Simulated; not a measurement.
# Mn3CuN: which magnetic order is lowest

Aim: find out whether Mn3CuN carries moments, and which collinear order costs least.

Method: LDA; plane-wave spin-polarised DFT, collinear, default PAW files, self-consistent single point.

In doubt: warnings of the run leave room for a lower electronic state (steps 2, 4), so energies may not be the lowest and differences between runs may mislead.

### 1. The starting structure

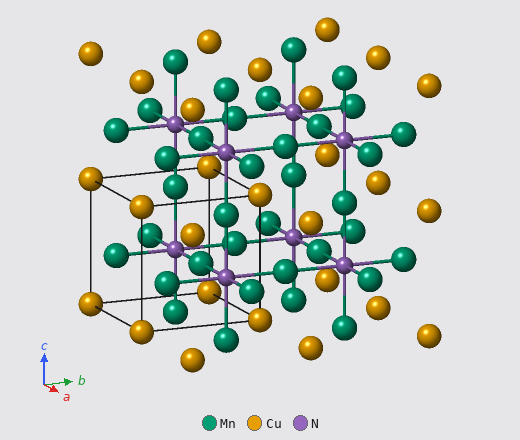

The cell as given, slightly off an axis (manganese teal, copper orange, nitrogen purple). 2×2×2 cells are drawn. Some periodic images of atoms are drawn too.

### 2. Run 1 (ferro +++)

A self-consistent run from these starting moments shows which magnetic state they lead to.

All moments start parallel, the simplest order.

input.yaml

```yaml
crystal:
  lattice:
    - [3.828847, 0.0, 0.0]
    - [0.0, 3.828847, 0.0]
    - [0.0, 0.0, 3.828847]
  atoms:
    - { symbol: Mn, position: [0.0, 0.5, 0.5], spin: 3.5 }
    - { symbol: Mn, position: [0.5, 0.5, 0.0], spin: 3.5 }
    - { symbol: Mn, position: [0.5, 0.0, 0.5], spin: 3.5 }
    - { symbol: Cu, position: [0.0, 0.0, 0.0] }
    - { symbol: "N", position: [0.5, 0.5, 0.5] }
magnetization:
  spin_polarized: true
kpoints:
  mp_grid: { grid: [10, 10, 10] }
hamiltonian:
  xc: lda
scf:
  occupations: { method: fermi_dirac, width: 0.15 }
checkpoint:
  write: ground.run
  compress: false
  write_wavefunctions: false
  write_every: 100000
```

Run with:

```
dft run input.yaml --threads 4 --pin off --max-ram 8192MiB --backend cpu --events-out ev --progress --plain --runs-dir out
```

Numbers of over 12 decimals in the logs are rounded to 6 here.

The log of the run:

```text
band count auto-derived: 49 (N_el = 69.0; filled up to band 35; 48 by the electrons, moments and atoms)
Engine: dft, x86_64-unknown-linux-gnu
Pseudopotentials: kind: paw
Pseudopotential: Mn, paw, valence charge 15, recommended cutoff 420 eV (normal), Mn.paw
Pseudopotential: Cu, paw, valence charge 19, recommended cutoff 420 eV (normal), Cu.paw
Pseudopotential: N, paw, valence charge 5, recommended cutoff 420 eV (normal), N.paw
Functional definition: SPW92
  exchange = slater_x
  correlation = pw_c
Crystal: 5 atoms, lattice volume = 56.131 Å³
Basis set: ecut = 420 eV, 1045 PW (Γ)
Bands: 49, of which v1, the nominal top of the filled ones, is band 35 counted from 1 (34 counted from 0)
Symmetry: 48 space group operations
Space group: Pm-3m (ITA 221), of the structure as read, at distance tolerance 3.8e-5 Å
Magnetic group: BNS 221.92 (UNI 1594), of the structure as read, at distance tolerance 3.8e-5 Å
k-points: 56 of 1000
Non-local potential: Mn, projectors of the file, l = 0: 3, l = 1: 2, l = 2: 3, l = 3: 1
Non-local potential: Cu, projectors of the file, l = 0: 3, l = 1: 2, l = 2: 3, l = 3: 1
Non-local potential: N, projectors of the file, l = 0: 2, l = 1: 2, l = 2: 1
PAW form: soft (Blöchl's): semilocal exchange-correlation on the pseudo side does not see the compensation charge
PAW frozen core: Mn, regenerated for the run's functional, and the local potential with it (the file was generated under x = pbe(κ = 0.804, μ = 0.219515), c = pbe(β = 0.066725))
PAW frozen core: Cu, regenerated for the run's functional, and the local potential with it (the file was generated under x = pbe(κ = 0.804, μ = 0.219515), c = pbe(β = 0.066725))
PAW frozen core: N, regenerated for the run's functional, and the local potential with it (the file was generated under x = pbe(κ = 0.804, μ = 0.219515), c = pbe(β = 0.066725))
PAW one-centre angular grid: Mn, 590 points (default); XC on 64 Gauss nodes
PAW one-centre angular grid: Cu, 590 points (default); XC on 64 Gauss nodes
PAW one-centre angular grid: N, 110 points (default); XC on 64 Gauss nodes
Initial density: superposition of atomic densities (chi_scale 0.1, normalization cell, long waves kept (reshape's long-wave potential 0.01 eV rms))
Starting moments: Σ|m| = 10.5 μB on 3 of 5 sites
Initial wavefunctions: pseudopotential atomic-orbital guess
Functional: x = slater, c = lda
SCF iter   1: F=—  HF=-18453.999761 eV  |F-HF|=—  |Δ(HF+E_count)|=         —  Δρ=1.56e-1 (↑1.56e-1 ↓1.28e-1)  dr2=5.45e0  dr2_m=8.60e0  M=5.333 μB ∫|m|=5.578 μB  β_m=0.30  ethr=3.10e-3  ⟨swp⟩=5.5  Hψ=17239  notcnv=0  defer=42
Mixer restart at iter 1: flushing history
preconditioner: auto → Kerker (q_TF=auto, 2.824 Å⁻¹)  [metal: Δε(μ)=0.002 eV  Ē_g=8.782 eV  σ=0.150 eV  W_gap=0.00  n_scr=18 (ndim 8)  ℏωp=30.1 eV  f_vac=0.000  D(μ)=6.92/eV (n_scr^D=92)]
spin=Collinear: Kerker preconditioning applied to the charge; magnetization (m = ρ↑ − ρ↓) channel mixes plain (no charge-response kernel on spin).
SCF iter   2: F=—  HF=-18452.255034 eV  |F-HF|=—  |Δ(HF+E_count)|=    1.74e0  Δρ=6.23e-2 (↑6.23e-2 ↓5.37e-2)  dr2=1.94e-1  dr2_m=1.63e0  M=6.428 μB ∫|m|=6.760 μB  β_m=0.37  ethr=3.10e-3  ⟨swp⟩=2.1  Hψ=9298  notcnv=0  defer=203
SCF iter   3: F=—  HF=-18452.920581 eV  |F-HF|=—  |Δ(HF+E_count)|=   6.66e-1  Δρ=6.55e-2 (↑2.61e-2 ↓6.55e-2)  dr2=3.41e0  dr2_m=3.31e-1  M=6.986 μB ∫|m|=7.344 μB  β_m=0.37  ethr=2.81e-4  ⟨swp⟩=2.1  Hψ=11654  notcnv=0  defer=225
SCF iter   4: F=—  HF=-18453.413551 eV  |F-HF|=—  |Δ(HF+E_count)|=   4.93e-1  Δρ=2.79e-2 (↑1.61e-2 ↓2.79e-2)  dr2=2.66e-1  dr2_m=2.16e-1  M=6.589 μB ∫|m|=6.984 μB  β_m=0.55  ethr=2.81e-4  ⟨swp⟩=2.0  Hψ=10832  notcnv=0  defer=224
SCF iter   5: F=—  HF=-18453.921350 eV  |F-HF|=—  |Δ(HF+E_count)|=         —  Δρ=1.00e-2 (↑8.40e-3 ↓1.00e-2)  dr2=8.37e-2  dr2_m=3.33e-2  M=6.196 μB ∫|m|=6.626 μB  β_m=0.55  ethr=2.81e-4  ⟨swp⟩=2.3  Hψ=10314  notcnv=0  defer=235
Mixer restart at iter 5: flushing history
SCF iter   6: F=—  HF=-18453.903025 eV  |F-HF|=—  |Δ(HF+E_count)|=   1.83e-2  Δρ=1.01e-2 (↑8.63e-3 ↓1.01e-2)  dr2=3.84e-2  dr2_m=2.61e-2  M=6.069 μB ∫|m|=6.497 μB  β_m=0.78  ethr=1.21e-4  ⟨swp⟩=2.0  Hψ=8107  notcnv=0  defer=235
SCF iter   7: F=—  HF=-18453.921629 eV  |F-HF|=—  |Δ(HF+E_count)|=   1.86e-2  Δρ=4.88e-3 (↑4.88e-3 ↓4.83e-3)  dr2=1.95e-2  dr2_m=6.39e-3  M=6.024 μB ∫|m|=6.446 μB  β_m=0.80  ethr=5.57e-5  ⟨swp⟩=2.0  Hψ=11461  notcnv=0  defer=234
SCF iter   8: F=—  HF=-18453.918468 eV  |F-HF|=—  |Δ(HF+E_count)|=   3.16e-3  Δρ=5.88e-3 (↑4.97e-3 ↓5.88e-3)  dr2=3.95e-2  dr2_m=4.02e-3  M=5.859 μB ∫|m|=6.275 μB  β_m=0.83  ethr=2.83e-5  ⟨swp⟩=2.0  Hψ=10855  notcnv=0  defer=234
SCF iter   9: F=—  HF=-18453.914811 eV  |F-HF|=—  |Δ(HF+E_count)|=   3.66e-3  Δρ=4.82e-3 (↑4.82e-3 ↓2.30e-3)  dr2=5.62e-3  dr2_m=5.12e-3  M=5.987 μB ∫|m|=6.404 μB  β_m=0.57  ethr=2.83e-5  ⟨swp⟩=2.2  Hψ=7730  notcnv=0  defer=234
SCF iter  10: F=—  HF=-18453.911732 eV  |F-HF|=—  |Δ(HF+E_count)|=   3.08e-3  Δρ=8.92e-4 (↑8.92e-4 ↓5.40e-4)  dr2=4.80e-4  dr2_m=1.06e-4  M=5.938 μB ∫|m|=6.354 μB  β_m=0.73  ethr=8.14e-6  ⟨swp⟩=2.0  Hψ=7163  notcnv=0  defer=234
SCF iter  11: F=—  HF=-18453.911519 eV  |F-HF|=—  |Δ(HF+E_count)|=   2.13e-4  Δρ=2.45e-4 (↑1.07e-4 ↓2.45e-4)  dr2=4.12e-5  dr2_m=2.71e-6  M=5.928 μB ∫|m|=6.342 μB  β_m=0.86  ethr=6.96e-7  ⟨swp⟩=2.0  Hψ=8990  notcnv=0  defer=234
SCF iter  12: F=—  HF=-18453.911528 eV  |F-HF|=—  |Δ(HF+E_count)|=   9.17e-6  Δρ=1.91e-4 (↑1.91e-4 ↓1.30e-4)  dr2=4.13e-6  dr2_m=1.21e-5  M=5.926 μB ∫|m|=6.341 μB  β_m=0.93  ethr=5.96e-8  ⟨swp⟩=2.0  Hψ=6060  notcnv=0  defer=234
SCF iter  13: F=—  HF=-18453.911526 eV  |F-HF|=—  |Δ(HF+E_count)|=   1.85e-6  Δρ=1.13e-4 (↑1.13e-4 ↓7.27e-5)  dr2=1.67e-6  dr2_m=4.19e-6  M=5.926 μB ∫|m|=6.341 μB  β_m=0.97  ethr=5.99e-9  ⟨swp⟩=2.1  Hψ=6528  notcnv=0  defer=234
SCF iter  14: F=—  HF=-18453.911526 eV  |F-HF|=—  |Δ(HF+E_count)|=   6.63e-7  Δρ=3.59e-5 (↑3.59e-5 ↓3.19e-5)  dr2=3.07e-7  dr2_m=5.08e-7  M=5.926 μB ∫|m|=6.341 μB  β_m=0.98  ethr=2.42e-9  ⟨swp⟩=1.7  Hψ=5875  notcnv=0  defer=234
SCF iter  15: F=—  HF=-18453.911526 eV  |F-HF|=—  |Δ(HF+E_count)|=   6.02e-8  Δρ=1.30e-5 (↑1.30e-5 ↓9.46e-6)  dr2=1.85e-8  dr2_m=6.18e-8  M=5.926 μB ∫|m|=6.341 μB  β_m=0.99  ethr=4.45e-10  ⟨swp⟩=2.0  Hψ=6067  notcnv=0  defer=234
SCF iter  16: F=-18453.911525 eV  HF=-18453.911525 eV  |F-HF|=3.17e-10  |Δ(HF+E_count)|=   1.00e-8  Δρ=9.63e-7 (↑9.63e-7 ↓2.04e-7)  dr2=3.72e-10  dr2_m=1.43e-10  M=5.926 μB ∫|m|=6.341 μB  ethr=2.67e-11  ⟨swp⟩=1.7  Hψ=13007  notcnv=0
SCF 1 converged in 16 iterations: F = -18453.911525 eV  dr2 = 3.72e-10
  greatest PAW one-centre occupation: 1.002 electrons in one spin orbital (limit 2), on the Mn atom at site 0 (counted from 0), in its partial waves of l = 1
WARN: an SCF from ferrimagnetic starting moments (3.50, -3.50, 3.50, 0.00, 0.00 Bohr magnetons, atom by atom) was not made, by what the run has read of turns of its moments that order reads lower: the deck asks for what bars it, or types moments that do (magnetization.spin_polarized, in the input reference, names some of the keys), or the run goes by scf.lower_state_search: light, the default, which as a rule tries one only behind a close that has lost an order of both signs, or on which an open d or half-filled 4f shell of a PAW file has lost a moment that was set nearer to Hund's than to what is left; [rest of the remark cut]
SCF converged after 16 iterations
Magnetization: 5.9262 μB (37.4631 up, 31.5369 down)
Absolute magnetization: 6.3428 μB (∫|ρ↑−ρ↓|, with the PAW one-centre terms)
Spin contamination: 0.0796 ħ² per cell (⟨S²⟩ above its minimum at these occupations)
Per-site moments (μB) at R_I (Å): [(1.697193, 0.78969969375), (1.697193, 0.78969969375), (1.697193, 0.78969969375), (0.156521, 1.116804), (-0.092725, 0.78969969375)]
Free energy (F): -18453.911525 eV
Harris-Foulkes:  -18453.911525 eV  (|F-HF|=3.17e-10)
Internal energy: -18453.470415 eV  (E = F + TS)
E sigma→0 (E₀):  -18453.690970 eV
Entropy (-TS):   -0.441111 eV (-88.222 meV/atom)
Fermi energy:    15.994619 eV
--- Per-component energies (eV) ---
  E_band       = -999.400979
  E_kinetic    = 1348.887526
  E_local      = -9819.137902  (includes V_loc(G=0)·N_el)
  E_nonlocal   = 1175.725255
  E_hartree    = 4143.521312
  E_xc         = -488.055471
  E_vxc        = -628.451649  (∫ρ·V_xc dr)
  E_paw        = -5435.780302  (= ΣΔE_a)
  E_vpaw       = -1363.468582  (= ΣTr[D̂ρ^β])
  E_aug_tail   = 0.000297  (compensation charges beyond the density's cutoff)
  E_ewald      = -9380.312692
  E_core_change = 1.681563  (= ΣΔE_core)
  E_smearing   = -0.441111  (= −TS)
  E_closure    = -0.000000  (closes the sum)
  Σ components = -18453.911525   (vs F -18453.911525, Δ=0.00e0)
```

The job ended after 8.1 s (4 threads of AMD EPYC 7B13 (Zen 3), shared host; peak memory 0.62 GiB).

Reading the cycles: dr2 is the Hartree energy of the density residual (eV), the measure of convergence; HF is the Harris–Foulkes estimate of the energy, which meets the free energy F at convergence.

Site moment by atom:

```csv
atom,site moment (μB)
Mn1,1.70
Mn2,1.70
Mn3,1.70
Cu4,0.16
N5,-0.09
```

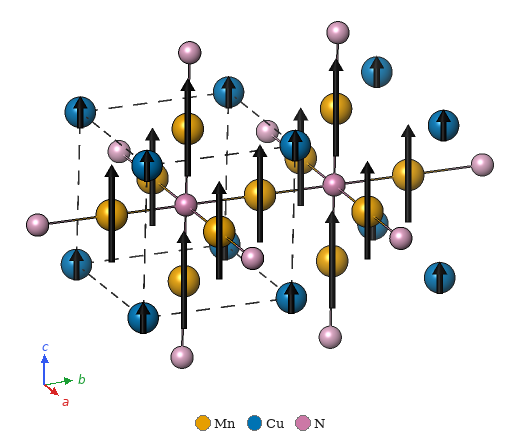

Site moment as arrows, the longest 1.70 μB. Up and down stand for the sign. Arrows give size and sign along the axis of quantisation, drawn up and down the page. Each arrow also spans its atom, so small moments look longer than they are. 1×2×1 cells are drawn. Some periodic images of atoms are drawn too.

The run ends ferromagnetic, with moments up to 1.70 μB.

### 3. Order 2, typed as ferri ++−

Opposed moments come next; the k mesh has the same density, so that energies compare.

Edit input.yaml of step 2 so:

```diff
@@ -8,3 +8,3 @@
     - { symbol: Mn, position: [0.5, 0.5, 0.0], spin: 3.5 }
-    - { symbol: Mn, position: [0.5, 0.0, 0.5], spin: 3.5 }
+    - { symbol: Mn, position: [0.5, 0.0, 0.5], spin: -3.5 }
     - { symbol: Cu, position: [0.0, 0.0, 0.0] }
```

The log of the run:

```text
[...]
Crystal: 5 atoms, lattice volume = 56.131 Å³
Basis set: ecut = 420 eV, 1045 PW (Γ)
Bands: 49, of which v1, the nominal top of the filled ones, is band 35 counted from 1 (34 counted from 0)
Symmetry: 16 space group operations
[...]
k-points: 126 of 1000
[...]
Starting moments: Σ|m| = 10.5 μB on 3 of 5 sites
[...]
SCF iter   1: F=—  HF=-18454.102311 eV  |F-HF|=—  |Δ(HF+E_count)|=         —  Δρ=1.38e-1 (↑1.38e-1 ↓1.21e-1)  dr2=5.97e0  dr2_m=6.71e0  M=1.292 μB ∫|m|=6.058 μB  β_m=0.30  ethr=3.10e-3  ⟨swp⟩=4.9  Hψ=38672  notcnv=0  defer=158
[...]
SCF iter  16: F=-18454.028566 eV  HF=-18454.028566 eV  |F-HF|=2.06e-8  |Δ(HF+E_count)|=  3.31e-10  Δρ=3.52e-6 (↑3.52e-6 ↓2.44e-6)  dr2=2.24e-8  dr2_m=3.15e-10  M=0.980 μB ∫|m|=6.200 μB  ethr=2.85e-11  ⟨swp⟩=1.4  Hψ=29370  notcnv=0
SCF 1 converged in 16 iterations: F = -18454.028566 eV  dr2 = 2.24e-8
[...]
SCF converged after 16 iterations
Magnetization: 0.9797 μB (34.9899 up, 34.0101 down)
Absolute magnetization: 6.2238 μB (∫|ρ↑−ρ↓|, with the PAW one-centre terms)
[...]
Per-site moments (μB) at R_I (Å): [(1.486360, 0.78969969375), (1.486360, 0.78969969375), (-2.098033, 0.78969969375), (0.019187, 1.116804), (-0.021970, 0.78969969375)]
Free energy (F): -18454.028566 eV
[...]
Internal energy: -18453.615683 eV  (E = F + TS)
E sigma→0 (E₀):  -18453.822124 eV
Entropy (-TS):   -0.412883 eV (-82.577 meV/atom)
Fermi energy:    16.075898 eV
[...]
```

The job ended after 14 s (4 threads; peak memory 0.85 GiB; 53 s of CPU time).

Site moment by atom:

```csv
atom,site moment (μB)
Mn1,1.49
Mn2,1.49
Mn3,-2.10
Cu4,0.02
N5,-0.02
```

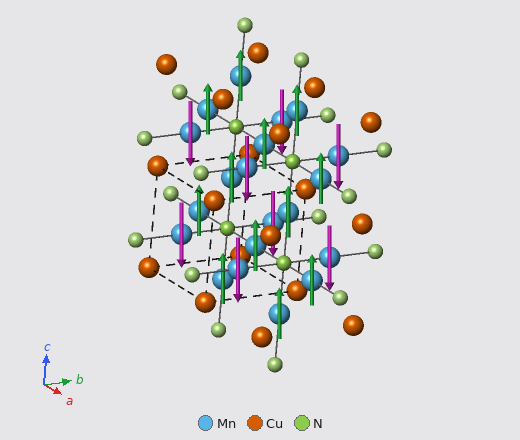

Site moment as arrows, the longest 2.10 μB. Up and down stand for the sign. Arrows give size and sign along the axis of quantisation, drawn up and down the page. The two directions have two colours. 2×1×2 cells are drawn. Some periodic images of atoms are drawn too.

The run ends ferrimagnetic, with moments up to 2.10 μB, 23.4 meV an atom below the first run in free energy.

### 4. Order 3, typed as antiferro q=(0,1/2,1/2) +−+−+−

Wavevectors q are in fractions of the reciprocal vectors of the first cell as typed.

The cell is doubled to 10 atoms to hold this order.

input.yaml, the sections that differ from step 3:

```yaml
crystal:
  lattice:
    - [3.828847, 0.0, 0.0]
    - [0.0, 7.657694, 0.0]
    - [0.0, 3.828847, 3.828847]
  atoms:
    - { symbol: Mn, position: [0.0, 0.0, 0.5], spin: 3.5 }
    - { symbol: Mn, position: [0.0, 0.5, 0.5], spin: -3.5 }
    - { symbol: Mn, position: [0.5, 0.25, 0.0], spin: 3.5 }
    - { symbol: Mn, position: [0.5, 0.75, 0.0], spin: -3.5 }
    - { symbol: Mn, position: [0.5, 0.75, 0.5], spin: 3.5 }
    - { symbol: Mn, position: [0.5, 0.25, 0.5], spin: -3.5 }
    - { symbol: Cu, position: [0.0, 0.0, 0.0] }
    - { symbol: Cu, position: [0.0, 0.5, 0.0] }
    - { symbol: "N", position: [0.5, 0.0, 0.5] }
    - { symbol: "N", position: [0.5, 0.5, 0.5] }
kpoints:
  mp_grid: { grid: [10, 5, 10] }
# magnetization, hamiltonian, scf, checkpoint: as in step 3
```

The log of the run:

```text
[...]
Crystal: 10 atoms, lattice volume = 112.262 Å³
Basis set: ecut = 420 eV, 2137 PW (Γ)
Bands: 97, of which v1, the nominal top of the filled ones, is band 69 counted from 1 (68 counted from 0)
Symmetry: 4 space group operations
[...]
k-points: 108 of 500 (time reversal used)
[...]
Starting moments: Σ|m| = 21 μB on 6 of 10 sites
[...]
Free energy (F): -36908.015875 eV
[...]
Internal energy: -36907.183737 eV  (E = F + TS)
E sigma→0 (E₀):  -36907.599806 eV
Entropy (-TS):   -0.832138 eV (-83.214 meV/atom)
Fermi energy:    16.041991 eV
[...]
[key lines of the parts left out:]
SCF converged after 16 iterations
Magnetization: 0.0000 μB (69.0000 up, 69.0000 down)
```

Run time: 59 s. Hardware: 4 threads; peak memory 1.7 GiB.

Site moment by atom:

```csv
atom,site moment (μB)
Mn1,2.09
Mn2,-2.09
Mn3,1.66
Mn4,-1.66
Mn5,1.66
Mn6,-1.66
Cu7,-0.01
Cu8,0.01
N9,-0.02
N10,0.02
```

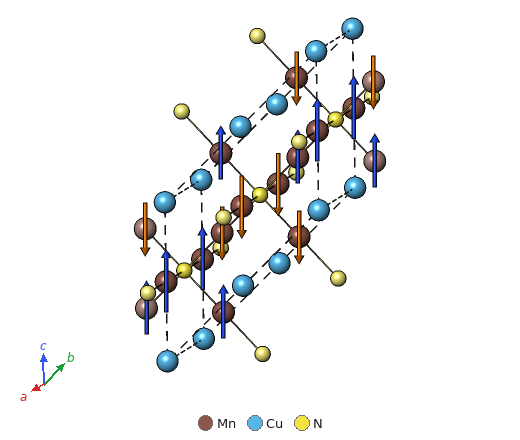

Site moment as arrows, the longest 2.09 μB. Up and down stand for the sign. Arrows give size and sign along the axis of quantisation, drawn up and down the page. The two directions have two colours. Some periodic images of atoms are drawn too.

The run ends antiferromagnetic, with moments up to 2.09 μB, 19.3 meV an atom below the first run in free energy.

(Part 1 of 2 ends here.)

[Logs and program files are shortened in this print: banners, set-up blocks, solver, clock and traceback lines can be left out without a mark of their own.]

[Logs are printed without paths, hosts, clocks, repeated set-up lines and the standing remarks that a program may print on its own settings, such as how far it seeks lower states.]

[Hosts, paths, dates, database ids (printed as entryN), source tags and the programs' standing remarks are cut or masked in the printed files.]

[Where a cell is said to come from a database of computed structures, the database is the Materials Project.]
